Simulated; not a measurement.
## C$_{2}$H$_{7}$SSb: single-point calculation

C$_{2}$H$_{7}$SSb, SMILES [CH3][SbH][CH2]S, computed with RKS B2PLYP (frozen core)/def2-TZVPP.

The geometry comes from this level: PBE0-D4/def2-TZVP.

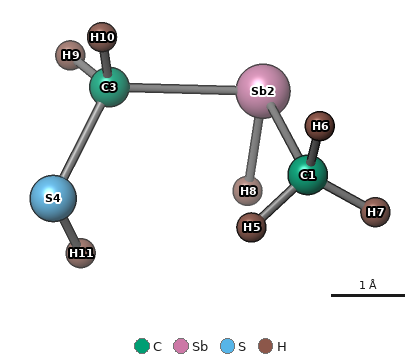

*The structure (ball-and-stick view, seen at a tilt; atoms are numbered from 1 in the order of the input). Sticks mark near contacts.*

**Input**
```yaml
crystal:
  periodic: [false, false, false]
  atoms:
    - {symbol: C, position_ang: [-1.492514, 0.801425, -0.488834]}
    - {symbol: Sb, position_ang: [-0.745205, -0.214802, 1.252489]}
    - {symbol: C, position_ang: [1.362817, -0.050821, 0.724998]}
    - {symbol: S, position_ang: [1.835112, -0.438440, -0.968078]}
    - {symbol: H, position_ang: [-0.868489, 0.557901, -1.348380]}
    - {symbol: H, position_ang: [-1.473750, 1.876271, -0.308071]}
    - {symbol: H, position_ang: [-2.521249, 0.490403, -0.670801]}
    - {symbol: H, position_ang: [-0.868970, -1.774031, 0.548163]}
    - {symbol: H, position_ang: [1.934551, -0.649293, 1.435445]}
    - {symbol: H, position_ang: [1.646230, 0.992878, 0.878219]}
    - {symbol: H, position_ang: [1.256770, -1.648493, -1.034549]}
basis:
  gaussian: {orbitals: def2-TZVPP}
hamiltonian: {xc: {name: B2PLYP}}
```

Machine: 4 threads of Arm Neoverse V2, 23 GiB of memory available, shared host.

Command:
```bash
dft run in.yaml --threads 4 --pin off --events-out ev --progress --plain --max-ram 10444MiB
```

**The program's output**
```
Functional definition: B2PLYP
  name "B2PLYP"
  cite "Grimme, J. Chem. Phys. 124, 034108 (2006) doi:10.1063/1.2148954"
  cite "Becke, Phys. Rev. A 38, 3098 (1988) doi:10.1103/PhysRevA.38.3098"
  cite "Lee, Yang & Parr, Phys. Rev. B 37, 785 (1988) doi:10.1103/PhysRevB.37.785"
  parameter a = 0.53
  parameter c = 0.27
  exchange = (1 - a)*b88_x + a*exact_x
  correlation = (1 - c)*lyp_c + c*(mp2_os + mp2_ss)
1602 factors; integrals over basis functions are off by at most 1.2e-3 eV
mean field evaluation 1: about -19537.0572 eV, gradient 4.9e1 eV
mean field evaluation 2: about -19537.1832 eV, gradient 4.9e1 eV
mean field evaluation 4: about -19542.8352 eV, gradient 5.6e0 eV
mean field evaluation 8: about -19542.8985 eV, gradient 6.7e-1 eV
mean field evaluation 16: about -19542.8995 eV, gradient 2.0e-4 eV
mean field -19542.89948678 eV, -718.1883094860 hartree, gradient 1.6e-6 eV, S^2 0.000000; 0 other end points of the search recorded, 0 dependent functions left out
11 core orbitals not correlated: weight in the atoms' cores, before any rotation towards them, 1.000 or more for the frozen orbitals, at most 0.000 for the correlated occupied ones
reference -19542.89966501 eV, -718.1883160361 hartree; 18, 18 occupied and 223, 223 virtual orbitals, 1602 factors
second order -29.47230622 eV of doubles, -0.00000000 eV of singles
Total energy: -19550.85718769 eV, -718.4807496008 hartree
```

**Summary**

```csv
quantity,value
outcome,converged
total energy,−19550.8572 eV
mean-field energy,−19542.8997 eV
SCF solution under orbital rotations,stable
wall time,6 s (CPU time 22 s)
peak memory,0.72 GiB
```
